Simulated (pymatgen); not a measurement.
# GaCo seen with X-rays and with neutrons

GaCo (space group Pm3̄m, No. 221), with a = 2.878 Å. Both patterns were computed from this one structure by kinematic theory, for Mo Kα radiation (0.7107 Å) and neutrons of 1.909 Å (nuclear scattering alone). The axis d doesn’t depend on the wavelength, so lines of the same planes stand at the same place.

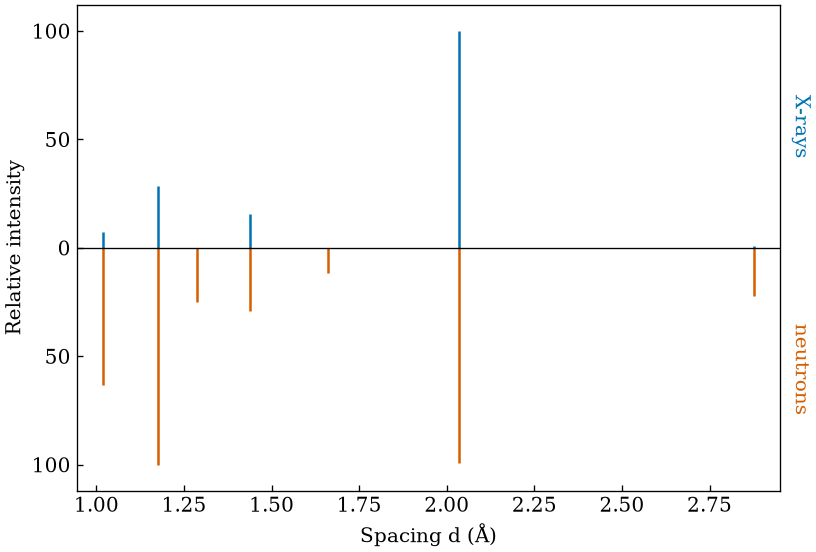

In the range that both cover, (110) (d = 2.035 Å) is the strongest line with X-rays and (211) (d = 1.175 Å) with neutrons. (211) goes from 28 % with X-rays to 100 % with neutrons. X-rays scatter from electrons, so Ga with 31 of them outweighs Co with 27, and the atoms' scattering falls off towards small d. Neutrons scatter from nuclei, without such a fall-off, and with scattering lengths that have nothing to do with the number of electrons: 7.3 fm for Ga and 2.5 fm for Co. The X-ray pattern was computed with a B factor of 0.7 Å², the neutron pattern with the atoms at rest. Both patterns are scaled to their strongest line in the range shown; lines under about 0.5 % are missing.

Wall times of the underlying runs (pymatgen, GaCo), all on 1 thread of Arm Neoverse V2, shared host:

| run | wall time |
| --- | --- |
| X-ray powder pattern | 1.3 s |
| neutron powder pattern | 1.3 s |
